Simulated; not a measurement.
# Magnetic order in a calculation of FeO

FeO, trigonal, space group R3̄m (No. 166). Collinear spins, PBEsol+U. Red arrows stand for moments up, blue ones for moments down; the arrows' direction in space is only a way to draw them. Other atoms are drawn small. Thin lines mark a cell that repeats in the calculation.

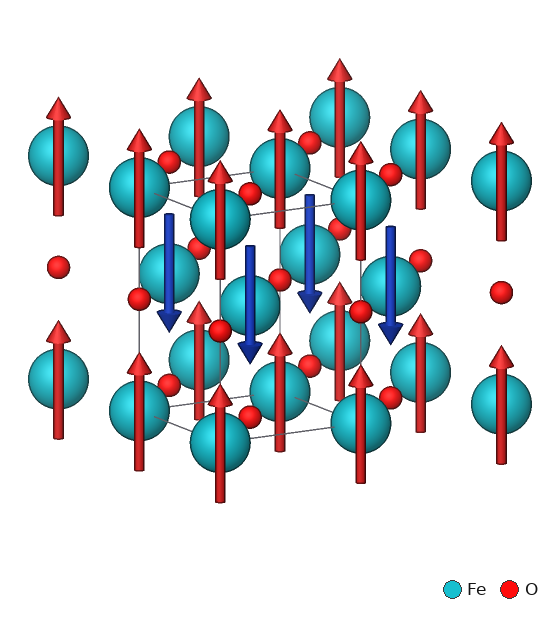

The Fe atoms carry 3.46 μB each, as the program attributes them to the atoms. Counted once each, as many moments point up as down, so the order is antiferromagnetic; the picture shows some atoms more than once. Seen from any one Fe atom, of the 6 Fe at 3.04 Å, 2 are parallel and 4 antiparallel; of the 6 Fe at 3.07 Å, 2 are parallel and 4 antiparallel; all six Fe at 4.32 Å are parallel. Whether this order is the lowest in energy takes runs of other orders to tell.

Cost of the run (SCF, PBEsol+U, spin-polarised, FeO, 4 atoms, k-mesh 12×6×12, cutoff 420 eV): 16 s of wall time on 4 threads of Intel Xeon 6975P-C (Granite Rapids), shared host.
